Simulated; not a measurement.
# YLuI6: what a guessed cell relaxes into, part 3 of 4

The task: take a trial cell of YLuI6 to zero force and stress.

DFT PBE, scalar-relativistic, plane waves, PAW. Earlier steps stand in the parts before.

### Step 4. Full relaxation

The end of the coarse run is made exact in the group found at a tolerance of 0.06 Å and reduced to its primitive cell.

Input file input.yaml:

```yaml
crystal:
  lattice:
    - [6.474582087, 0.0, 0.0]
    - [0.0, 6.474582087, 0.0]
    - [0.0, 0.0, 6.474582087]
  atoms:
    - { symbol: "Y", position: [0.0, 0.0, 0.0] }
    - { symbol: Lu, position: [0.5, 0.5, 0.5] }
    - { symbol: I, position: [0.0, 0.5, 0.7495383797] }
    - { symbol: I, position: [0.5, 0.2504616203, 0.0] }
    - { symbol: I, position: [0.7495383797, 0.0, 0.5] }
    - { symbol: I, position: [0.0, 0.5, 0.2504616203] }
    - { symbol: I, position: [0.5, 0.7495383797, 0.0] }
    - { symbol: I, position: [0.2504616203, 0.0, 0.5] }
basis:
  ecutwfc: 420
kpoints:
  mp_grid: { grid: [6, 6, 6] }
hamiltonian:
  xc: pbe
scf:
  occupations: { method: gaussian, width: 0.1 }
output:
  forces: true
  stress: true
  eigenvalues: true
  write_density: true
  write_potential: true
  elf: true
  volumetric_format: npy
relax:
  adjacent_minimum: "off"
  f_tol: 0.01
  max_steps: 80
  cell: { stress_tol: 0.05 }
```

Command:

```sh
$ dft run input.yaml --threads 1 --pin off --max-ram 2560MiB --backend cpu --events-out ev --progress --plain --runs-dir out
```

Log:

```text
Warning: RAYON_NUM_THREADS=1 ignored (pool sized by the plan → 1); use --threads N
Engine: dft, x86_64-unknown-linux-gnu
Pseudopotentials: kind: paw
Pseudopotential: Y, paw, valence charge 11, recommended cutoff 420 eV (normal), Y.paw
Pseudopotential: Lu, paw, valence charge 25, recommended cutoff 420 eV (normal), Lu.paw
Pseudopotential: I, paw, valence charge 17, recommended cutoff 420 eV (normal), I.paw
Functional definition: PBE
  parameter kappa = 0.804
  parameter beta = 0.06672455060314922
  exchange = pbe_x(kappa = kappa, mu = beta*pi^2/3)
  correlation = pbe_c(beta = beta)
Crystal: 8 atoms, lattice volume = 271.416 Å³
Basis set: ecut = 420 eV, 5377 PW (Γ), exchange–correlation on 90×90×90 points (8 copies of the dense FFT grid, shifted against one another)
Bands: 83, of which v1, the nominal top of the filled ones, is band 69 counted from 1 (68 counted from 0)
Symmetry: 24 space group operations
Space group: Pm-3 (ITA 200), of the structure as read, at distance tolerance 6.5e-5 Å
k-points: 24 of 216
Non-local potential: Y, projectors of the file, l = 0: 3, l = 1: 2, l = 2: 2, l = 3: 1
Non-local potential: Lu, projectors of the file, l = 0: 3, l = 1: 2, l = 2: 2, l = 3: 3
Non-local potential: I, projectors of the file, l = 0: 2, l = 1: 2, l = 2: 2, l = 3: 2
PAW form: soft (Blöchl's): semilocal exchange-correlation on the pseudo side does not see the compensation charge
PAW one-centre angular grid: Y, 590 points (default); XC on 64 Gauss nodes
PAW one-centre angular grid: Lu, 590 points (default); XC on 64 Gauss nodes
PAW one-centre angular grid: I, 590 points (default); XC on 64 Gauss nodes
Initial density: superposition of atomic densities (neutral atoms: chi_scale 0, normalization atom), corrected by the library's trained network
Initial wavefunctions: pseudopotential atomic-orbital guess
Functional: x = pbe(κ = 0.804, μ = 0.2195149727645171), c = pbe(β = 0.06672455060314922)
SCF iter   1: F=—  HF=-63662.465284 eV  |F-HF|=—  |Δ(HF+E_count)|=         —  Δρ=4.36e-3  dr2=1.41e-1  ethr=1.77e-3  ⟨swp⟩=6.8  Hψ=7593  notcnv=0
preconditioner: auto → Kerker (q_TF=auto, 2.437 Å⁻¹)  [metal: Δε(μ)=0.043 eV  Ē_g=7.995 eV  σ=0.100 eV  W_gap=0.24  n_scr=80 (ndim 8)  ℏωp=17.7 eV  f_vac=0.000  D(μ)=4.40/eV (n_scr^D=26)]
SCF iter   2: F=—  HF=-63662.439757 eV  |F-HF|=—  |Δ(HF+E_count)|=   2.55e-2  Δρ=2.00e-3  dr2=2.45e-2  ethr=1.02e-4  ⟨swp⟩=2.0  Hψ=3760  notcnv=0  defer=3
SCF iter   3: F=—  HF=-63662.440546 eV  |F-HF|=—  |Δ(HF+E_count)|=   7.89e-4  Δρ=1.09e-3  dr2=2.62e-3  ethr=1.78e-5  ⟨swp⟩=2.0  Hψ=3525  notcnv=0  defer=3
SCF iter   4: F=—  HF=-63662.437390 eV  |F-HF|=—  |Δ(HF+E_count)|=   3.16e-3  Δρ=5.28e-4  dr2=1.07e-3  ethr=1.89e-6  ⟨swp⟩=3.0  Hψ=4033  notcnv=0  defer=7
SCF iter   5: F=—  HF=-63662.437670 eV  |F-HF|=—  |Δ(HF+E_count)|=   2.80e-4  Δρ=1.70e-4  dr2=1.85e-4  ethr=7.75e-7  ⟨swp⟩=2.0  Hψ=2695  notcnv=0  defer=7
SCF iter   6: F=—  HF=-63662.437612 eV  |F-HF|=—  |Δ(HF+E_count)|=   5.76e-5  Δρ=7.02e-5  dr2=1.86e-5  ethr=1.34e-7  ⟨swp⟩=2.1  Hψ=3497  notcnv=0  defer=7
SCF iter   7: F=—  HF=-63662.437544 eV  |F-HF|=—  |Δ(HF+E_count)|=   6.80e-5  Δρ=3.59e-5  dr2=7.24e-6  ethr=1.35e-8  ⟨swp⟩=2.5  Hψ=3559  notcnv=0  defer=7
SCF iter   8: F=—  HF=-63662.437541 eV  |F-HF|=—  |Δ(HF+E_count)|=   3.02e-6  Δρ=1.30e-5  dr2=1.27e-6  ethr=5.24e-9  ⟨swp⟩=2.1  Hψ=3499  notcnv=0  defer=7
SCF iter   9: F=—  HF=-63662.437541 eV  |F-HF|=—  |Δ(HF+E_count)|=   1.39e-7  Δρ=6.24e-6  dr2=2.75e-7  ethr=9.19e-10  ⟨swp⟩=2.1  Hψ=3529  notcnv=0  defer=7
SCF iter  10: F=-63662.437541 eV  HF=-63662.437541 eV  |F-HF|=5.31e-9  |Δ(HF+E_count)|=   8.37e-8  Δρ=1.64e-6  dr2=5.97e-9  ethr=7.25e-11  ⟨swp⟩=18.3  Hψ=18646  notcnv=0
SCF 1 converged in 10 iterations: F = -63662.437541 eV  dr2 = 5.97e-9
  Residual-converged pass: ⟨swp⟩=1.0  Hψ=2088  notcnv=0  max |occ|·‖R‖ = 7.0e-9 eV (tolerance 1.0e-8 eV)  dr2=5.97e-9  dr2_onsite=6.39e-9  max |Δocc| = 3.2e-11
relax step   1: F+E_penalty+E_count = -63662.43754072 eV  Δ(F+E_penalty+E_count) = +0.000e0 eV  max|allowed force component| = 1.696e-2 eV/Å  Δτ_max = 0.0000 Å  P = +0.066 GPa  Ω = 271.416 Å³  (10 SCF iters, dr2 threshold 1.00e-7 eV, accepted)
Crystal: 8 atoms, lattice volume = 271.934 Å³
Initial density: handed on by an earlier stage of this run
Initial wavefunctions: those handed on with the density
iter 1 solved again at ethr=4.67e-7 eV; its pass at ethr=3.10e-3 eV (dr2=6.45e-4 eV) is discarded
SCF iter   1: F=—  HF=-63662.437719 eV  |F-HF|=—  |Δ(HF+E_count)|=         —  Δρ=2.68e-4  dr2=6.94e-4  ethr=4.67e-7  ⟨swp⟩=2.0  Hψ=7605  notcnv=0
preconditioner: auto → Kerker (q_TF=auto, 2.437 Å⁻¹)  [metal: Δε(μ)=0.035 eV  Ē_g=7.945 eV  σ=0.100 eV  W_gap=0.19  n_scr=80 (ndim 8)  ℏωp=17.7 eV  f_vac=0.000  D(μ)=4.76/eV (n_scr^D=26)]
SCF iter   2: F=—  HF=-63662.437619 eV  |F-HF|=—  |Δ(HF+E_count)|=   9.93e-5  Δρ=1.16e-4  dr2=1.32e-4  ethr=4.67e-7  ⟨swp⟩=1.9  Hψ=2178  notcnv=0
SCF iter   3: F=—  HF=-63662.437600 eV  |F-HF|=—  |Δ(HF+E_count)|=   1.90e-5  Δρ=6.27e-5  dr2=1.46e-5  ethr=9.60e-8  ⟨swp⟩=2.0  Hψ=3596  notcnv=0
SCF iter   4: F=—  HF=-63662.437512 eV  |F-HF|=—  |Δ(HF+E_count)|=   8.84e-5  Δρ=3.81e-5  dr2=5.58e-6  ethr=1.06e-8  ⟨swp⟩=3.0  Hψ=3835  notcnv=0
SCF iter   5: F=—  HF=-63662.437512 eV  |F-HF|=—  |Δ(HF+E_count)|=   7.10e-8  Δρ=1.24e-5  dr2=1.14e-6  ethr=4.05e-9  ⟨swp⟩=2.1  Hψ=3651  notcnv=0
SCF iter   6: F=—  HF=-63662.437512 eV  |F-HF|=—  |Δ(HF+E_count)|=   1.39e-7  Δρ=4.53e-6  dr2=7.78e-8  ethr=8.26e-10  ⟨swp⟩=2.4  Hψ=3782  notcnv=0
SCF iter   7: F=—  HF=-63662.437512 eV  |F-HF|=—  |Δ(HF+E_count)|=   1.72e-8  Δρ=2.08e-6  dr2=1.83e-8  ethr=1.30e-11  ⟨swp⟩=12.6  Hψ=16999  notcnv=0
SCF iter   8: F=-63662.437512 eV  HF=-63662.437512 eV  |F-HF|=1.06e-9  |Δ(HF+E_count)|=   2.54e-9  Δρ=5.38e-7  dr2=2.20e-9  ethr=1.30e-11  ⟨swp⟩=9.4  Hψ=13520  notcnv=0
SCF 2 converged in 8 iterations: F = -63662.437512 eV  dr2 = 2.20e-9
relax step   2: F+E_penalty+E_count = -63662.43751165 eV  Δ(F+E_penalty+E_count) = +2.907e-5 eV  max|allowed force component| = 2.514e-2 eV/Å  Δτ_max = 0.0029 Å  P = +0.002 GPa  Ω = 271.934 Å³  energy of the carried Pulay correction = -6.710e-5 eV  (8 SCF iters, dr2 threshold 1.80e-8 eV, accepted)
Crystal: 8 atoms, lattice volume = 271.891 Å³
iter 1 solved again at ethr=2.35e-8 eV; its pass at ethr=3.10e-3 eV (dr2=3.24e-5 eV) is discarded
SCF iter   1: F=—  HF=-63662.437655 eV  |F-HF|=—  |Δ(HF+E_count)|=         —  Δρ=7.42e-5  dr2=3.36e-5  ethr=2.35e-8  ⟨swp⟩=3.0  Hψ=7395  notcnv=0
preconditioner: auto → Kerker (q_TF=auto, 2.437 Å⁻¹)  [metal: Δε(μ)=0.031 eV  Ē_g=7.943 eV  σ=0.100 eV  W_gap=0.17  n_scr=80 (ndim 8)  ℏωp=17.7 eV  f_vac=0.000  D(μ)=4.77/eV (n_scr^D=26)]
SCF iter   2: F=—  HF=-63662.437648 eV  |F-HF|=—  |Δ(HF+E_count)|=   7.43e-6  Δρ=3.66e-5  dr2=1.06e-5  ethr=2.35e-8  ⟨swp⟩=2.0  Hψ=3396  notcnv=0
SCF iter   3: F=—  HF=-63662.437645 eV  |F-HF|=—  |Δ(HF+E_count)|=   2.59e-6  Δρ=1.25e-5  dr2=1.01e-6  ethr=7.65e-9  ⟨swp⟩=3.0  Hψ=3774  notcnv=0
SCF iter   4: F=—  HF=-63662.437645 eV  |F-HF|=—  |Δ(HF+E_count)|=   1.18e-8  Δρ=1.07e-5  dr2=4.16e-7  ethr=7.30e-10  ⟨swp⟩=3.0  Hψ=4428  notcnv=0
SCF iter   5: F=—  HF=-63662.437645 eV  |F-HF|=—  |Δ(HF+E_count)|=   3.77e-7  Δρ=3.58e-6  dr2=4.40e-8  ethr=3.01e-10  ⟨swp⟩=2.9  Hψ=3926  notcnv=0
SCF iter   6: F=-63662.437645 eV  HF=-63662.437645 eV  |F-HF|=4.87e-10  |Δ(HF+E_count)|=   6.81e-9  Δρ=1.18e-6  dr2=4.33e-9  ethr=2.86e-11  ⟨swp⟩=11.9  Hψ=16016  notcnv=0
SCF 3 converged in 6 iterations: F = -63662.437645 eV  dr2 = 4.33e-9
relax step   3: F+E_penalty+E_count = -63662.43764494 eV  Δ(F+E_penalty+E_count) = -1.333e-4 eV  max|allowed force component| = 1.349e-3 eV/Å  Δτ_max = 0.0016 Å  P = +0.007 GPa  Ω = 271.891 Å³  energy of the carried Pulay correction = -6.156e-5 eV  (6 SCF iters, dr2 threshold 3.95e-8 eV, accepted)
Initial wavefunctions: pseudopotential atomic-orbital guess (no wavefunctions were taken with the density)
iter 1 solved again at ethr=9.67e-8 eV; its pass at ethr=3.10e-3 eV (dr2=1.33e-4 eV) is discarded
SCF iter   1: F=—  HF=-63662.437786 eV  |F-HF|=—  |Δ(HF+E_count)|=         —  Δρ=2.12e-6  dr2=8.43e-9  ethr=9.67e-8  ⟨swp⟩=4.5  Hψ=15145  notcnv=0
eigensolver tolerance schedule: the retry pair's looser diagonalisation over-reported the residual by 15829.20 of it (diagonalisation noise at 0.98 of the residual, at the tolerance the schedule requests for it); recorded, not acted on — ethr = c·dr2/N_el stays at c = 1.0e-1
SCF iter   2: F=—  HF=-63662.437713 eV  |F-HF|=—  |Δ(HF+E_count)|=   7.20e-5  Δρ=1.99e-6  dr2=6.77e-9  ethr=6.11e-12  ⟨swp⟩=4.8  Hψ=6474  notcnv=0
SCF iter   3: F=—  HF=-63662.437713 eV  |F-HF|=—  |Δ(HF+E_count)|=   8.19e-9  Δρ=1.26e-6  dr2=2.78e-9  ethr=4.91e-12  ⟨swp⟩=2.3  Hψ=3345  notcnv=0
SCF iter   4: F=—  HF=-63662.437713 eV  |F-HF|=—  |Δ(HF+E_count)|=  2.18e-10  Δρ=5.58e-7  dr2=8.36e-10  ethr=2.01e-12  ⟨swp⟩=3.0  Hψ=4156  notcnv=0
SCF iter   5: F=—  HF=-63662.437713 eV  |F-HF|=—  |Δ(HF+E_count)|=  6.26e-10  Δρ=2.65e-7  dr2=2.30e-10  ethr=1.00e-12  ⟨swp⟩=2.2  Hψ=3327  notcnv=0
SCF iter   6: F=—  HF=-63662.437713 eV  |F-HF|=—  |Δ(HF+E_count)|=  1.02e-10  Δρ=1.44e-7  dr2=3.24e-11  ethr=1.00e-12  ⟨swp⟩=9.6  Hψ=14104  notcnv=0
SCF iter   7: F=-63662.437713 eV  HF=-63662.437713 eV  |F-HF|=0.00e0  |Δ(HF+E_count)|=  7.28e-11  Δρ=6.15e-8  dr2=5.89e-12  ethr=1.00e-12  ⟨swp⟩=6.9  Hψ=10516  notcnv=0
SCF 4 converged in 7 iterations: F = -63662.437713 eV  dr2 = 5.89e-12
relax step   4: F+E_penalty+E_count = -63662.43771347 eV  Δ(F+E_penalty+E_count) = -6.853e-5 eV  max|allowed force component| = 1.340e-3 eV/Å  Δτ_max = 0.0000 Å  P = +0.007 GPa  Ω = 271.891 Å³  stress off target by 6.68e-3 GPa  SCF on the basis re-selected at this cell (its energy is not comparable with the rows above)  (7 SCF iters)
basis re-selected at this cell: Δ(F+E_penalty+E_count) = -6.853e-5 eV, ΔP = -0.000 GPa vs the last step (what re-selecting the basis moved, of the pressure what is left beyond the Pulay correction that the steps carried, after the strain that the cell walked since its last selection, with what the two solves' SCF thresholds leave and, on support functions, any second-order correction that the steps lacked; it is no measure of the basis error at this ecutwfc). This SCF's stress stands 6.68e-3 GPa from its target on what of the cell is left free (relax.cell.stress_tol is 5.00e-2 GPa) and its largest allowed force component is 1.34e-3 eV/Å (relax.f_tol is 1.00e-2 eV/Å): within both
SCF converged after 7 iterations
Free energy (F): -63662.437713 eV
Harris-Foulkes:  -63662.437713 eV  (|F-HF|=0.00e0)
Internal energy: -63662.413864 eV  (E = F + TS)
E sigma→0 (E₀):  -63662.425789 eV
Entropy (-TS):   -0.023850 eV (-2.981 meV/atom)
Fermi energy:    10.104428 eV
--- Per-component energies (eV) ---
  E_band       = -2301.320765
  E_kinetic    = 1845.537254
  E_local      = -18918.422376  (includes V_loc(G=0)·N_el)
  E_nonlocal   = 78.480469
  E_hartree    = 9052.943429
  E_xc         = -1157.351602
  E_vxc        = -1225.601282  (∫ρ·V_xc dr)
  E_paw        = -39090.596076  (= ΣΔE_a)
  E_vpaw       = -2187.201706  (= ΣTr[D̂ρ^β])
  E_aug_tail   = 0.000015  (compensation charges beyond the density's cutoff)
  E_ewald      = -15473.004975
  E_smearing   = -0.023850  (= −TS)
  E_closure    = 0.000000  (closes the sum)
  Σ components = -63662.437713   (vs F -63662.437713, Δ=0.00e0)
--- Forces (eV/Å), atoms counted from 1 ---
  atom   1  Y     -0.00000000     0.00000000     0.00000000
  atom   2  Lu     0.00000000     0.00000000    -0.00000000
  atom   3  I      0.00000000     0.00000000    -0.00134008
  atom   4  I      0.00000000     0.00134008     0.00000000
  atom   5  I     -0.00134008     0.00000000     0.00000000
  atom   6  I      0.00000000     0.00000000     0.00134008
  atom   7  I     -0.00000000    -0.00134008     0.00000000
  atom   8  I      0.00134008    -0.00000000     0.00000000
  max |Σ_I F_I| component: 4.55e-18 eV/Å
--- Stress (GPa, compression-positive) ---
        0.006680      -0.000000       0.000000
       -0.000000       0.006680       0.000000
        0.000000       0.000000       0.006680
  P = ⅓ Tr σ = 0.0067 GPa (0.067 kbar)
--- Band table (eV; the first three rows and the last of 24) ---
  k-point 0: bands = ["-49.1272", "-35.7799", "-35.7791", "-35.7791", "-35.7791", "-35.7788", "-35.7788", "-35.7786", "-35.7782", "-35.7782", "-35.7782", "-35.7780", "-35.7780", "-35.7761", "-35.7757", "-35.7757", "-35.7693", "-35.7693", "-35.7693", "-35.7680", "-35.7680", "-35.7680", "-35.7627", "-35.7627", "-35.7627", "-35.7622", "-35.7622", "-35.7622", "-35.7504", "-35.7504", "-35.7504", "-35.4397", "-19.6765", "-19.6765", "-19.6765", "-15.2986", "-15.2986", "-15.2986", "-4.6153", "-3.7662", "-3.7662", "-2.7088", "-2.7088", "-2.7088", "2.2038", "2.2038", "2.2038", "2.2044", "2.2044", "2.2044", "2.2058", "4.0803", "4.0803", "4.4221", "4.7601", "4.7601", "4.7601", "6.1327", "6.1327", "6.1327", "7.0242", "7.0242", "7.0242", "7.3542", "7.3542", "7.3542", "9.4680", "10.2510", "10.2510", "10.2510", "10.7362", "10.7362", "10.7406", "11.4192", "11.4192", "11.4748", "11.4748", "11.4748", "12.0197", "12.0197", "12.0197", "13.2155", "13.2155"]
  k-point 1: bands = ["-49.1272", "-35.7798", "-35.7791", "-35.7791", "-35.7791", "-35.7788", "-35.7788", "-35.7786", "-35.7783", "-35.7782", "-35.7782", "-35.7780", "-35.7780", "-35.7760", "-35.7757", "-35.7741", "-35.7692", "-35.7692", "-35.7690", "-35.7680", "-35.7678", "-35.7677", "-35.7631", "-35.7627", "-35.7627", "-35.7626", "-35.7622", "-35.7622", "-35.7521", "-35.7504", "-35.7504", "-35.4397", "-19.6765", "-19.6765", "-19.6765", "-15.2988", "-15.2986", "-15.2985", "-4.5593", "-3.8204", "-3.7151", "-2.8129", "-2.7097", "-2.7090", "2.2031", "2.2036", "2.2038", "2.2043", "2.2044", "2.2045", "2.2057", "4.0634", "4.0931", "4.5666", "4.7105", "4.7200", "5.0604", "6.1329", "6.1402", "6.1970", "6.6803", "7.1825", "7.2003", "7.2470", "7.3156", "7.3360", "9.3139", "9.8781", "10.2003", "10.2136", "10.7095", "10.7995", "10.9958", "11.2636", "11.3863", "11.3954", "11.4262", "11.4869", "11.7377", "11.8986", "12.0006", "13.5046", "13.5090"]
  k-point 2: bands = ["-49.1272", "-35.7796", "-35.7792", "-35.7792", "-35.7792", "-35.7788", "-35.7788", "-35.7785", "-35.7783", "-35.7781", "-35.7781", "-35.7781", "-35.7780", "-35.7759", "-35.7758", "-35.7695", "-35.7690", "-35.7690", "-35.7687", "-35.7682", "-35.7671", "-35.7667", "-35.7642", "-35.7637", "-35.7627", "-35.7627", "-35.7622", "-35.7622", "-35.7568", "-35.7504", "-35.7504", "-35.4397", "-19.6766", "-19.6765", "-19.6764", "-15.2992", "-15.2985", "-15.2985", "-4.4038", "-3.9730", "-3.5671", "-3.0611", "-2.7117", "-2.7096", "2.2018", "2.2026", "2.2038", "2.2044", "2.2047", "2.2048", "2.2056", "3.9839", "4.0933", "4.6212", "4.6466", "5.3675", "5.4675", "6.1434", "6.1550", "6.1763", "6.3817", "6.9806", "7.1862", "7.2127", "7.5974", "7.6241", "8.0039", "10.0114", "10.0521", "10.1172", "10.7421", "10.8731", "10.9307", "11.1176", "11.1399", "11.3209", "11.3653", "11.5158", "11.6967", "11.7423", "11.9592", "13.0539", "14.0892"]
  k-point 23: bands = ["-49.1272", "-35.7791", "-35.7791", "-35.7791", "-35.7791", "-35.7791", "-35.7791", "-35.7782", "-35.7782", "-35.7782", "-35.7782", "-35.7782", "-35.7782", "-35.7661", "-35.7661", "-35.7657", "-35.7657", "-35.7657", "-35.7655", "-35.7655", "-35.7654", "-35.7653", "-35.7653", "-35.7653", "-35.7651", "-35.7633", "-35.7633", "-35.7633", "-35.7630", "-35.7630", "-35.7630", "-35.4397", "-19.6767", "-19.6767", "-19.6767", "-15.2993", "-15.2993", "-15.2993", "-3.4857", "-3.4857", "-3.4857", "-3.4784", "-3.4784", "-3.4784", "2.2018", "2.2018", "2.2018", "2.2043", "2.2043", "2.2043", "2.2047", "4.0643", "4.2842", "6.0350", "6.0350", "6.0350", "6.0440", "6.0440", "6.0440", "6.8833", "6.8833", "6.9460", "6.9460", "7.1711", "7.1711", "7.1711", "7.1785", "7.1785", "7.1785", "10.7515", "10.7515", "10.7515", "11.1168", "11.1168", "11.1168", "11.4555", "11.4555", "11.8193", "11.8193", "11.8262", "13.0346", "13.5970", "13.5970"]
--- Relaxed structure (3 steps of the walk, 3 accepted, 1 SCFs on fresh bases) ---
  F+E_penalty+E_count = -63662.43771347 eV   max|allowed force component| = 1.340e-3 eV/Å   (the final SCF, on the basis selected at the relaxed cell)
  cell:  # Å, volume = 271.8913 Å³
    - [6.478360435654282, -4.49383653690355e-34, 0.0]
    - [-4.49383653690355e-34, 6.478360435654282, 0.0]
    - [0.0, 0.0, 6.478360435654282]
  atoms:
    - { symbol: Y, position: [-1.255913692092676e-20, 8.372757947284509e-21, -8.372757947284518e-21] }
    - { symbol: Lu, position: [0.5, 0.5, 0.5] }
    - { symbol: I, position: [-1.2559136920926799e-20, 0.5, 0.7497301605515947] }
    - { symbol: I, position: [0.5, 0.2502698394484053, -8.372757947284516e-21] }
    - { symbol: I, position: [0.7497301605515947, 8.372757947284536e-21, 0.5] }
    - { symbol: I, position: [-1.2559136920926793e-20, 0.5, 0.2502698394484053] }
    - { symbol: I, position: [0.5, 0.7497301605515947, -8.372757947284516e-21] }
    - { symbol: I, position: [0.2502698394484053, 8.372757947284534e-21, 0.5] }
```

Wall time 1.9 min (1 thread of Intel Xeon 6975P-C (Granite Rapids), shared host); peak memory 0.83 GiB.

Step by step:

```csv
step,energy from step 1 (eV/cell),largest force component (eV/Å),pressure (GPa),volume (Å³)
1,0.0000,0.0170,0.07,271.42
2,0.0000,0.0251,0.00,271.93
3,-0.0001,0.0013,0.01,271.89
4,-0.0002,0.0013,0.01,271.89
```

Step 1 is the start. Step 4 repeats the geometry before it on a plane-wave basis chosen anew for that cell, so its energy need not be comparable with the rows above.

|  | before | after | change |
| --- | --- | --- | --- |
| a (Å) | 6.475 | 6.478 | +0.1 % |
| b (Å) | 6.475 | 6.478 | +0.1 % |
| c (Å) | 6.475 | 6.478 | +0.1 % |
| volume (Å³/atom) | 33.93 | 33.99 | +0.2 % |
| shortest distance (Å) | 3.231 | 3.236 | +0.1 % |
| space group (0.01 Å) | Pm-3 | Pm-3 | same |

Forces and stress were held to the start's 24 operations: a distortion of lower symmetry was not tested.

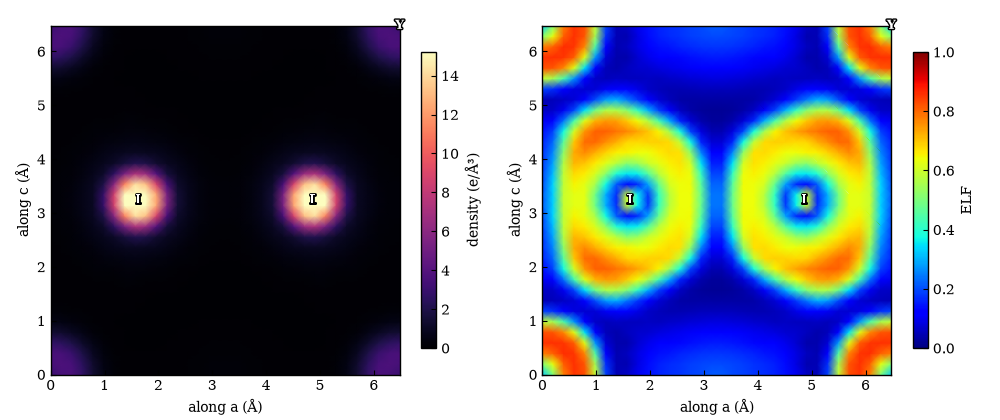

Density (left) and ELF (right) in a lattice plane of the grid's cell (edges 6.48 and 6.48 Å, at 0.000 of the third edge), which holds Y and I. Only atoms in the plane are labelled; the density scale stops at 15.21 e/Å³. Both are smooth fields of the valence electrons: close to the nuclei they are not physical.

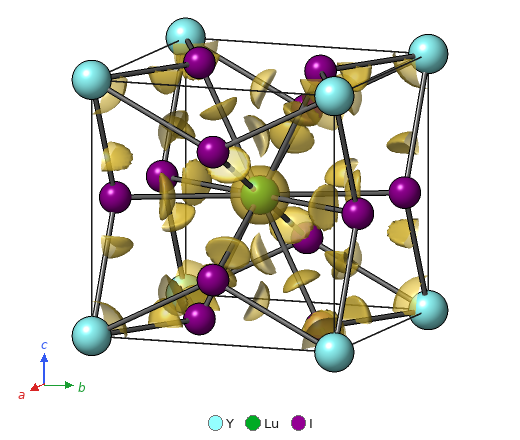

Surface of ELF = 0.75, drawn in one cell.

Outside the cores ELF peaks at 0.81 beside I, off the lines to its neighbours, 1.4 Å from I.

(Continued in part 4 of 4.)
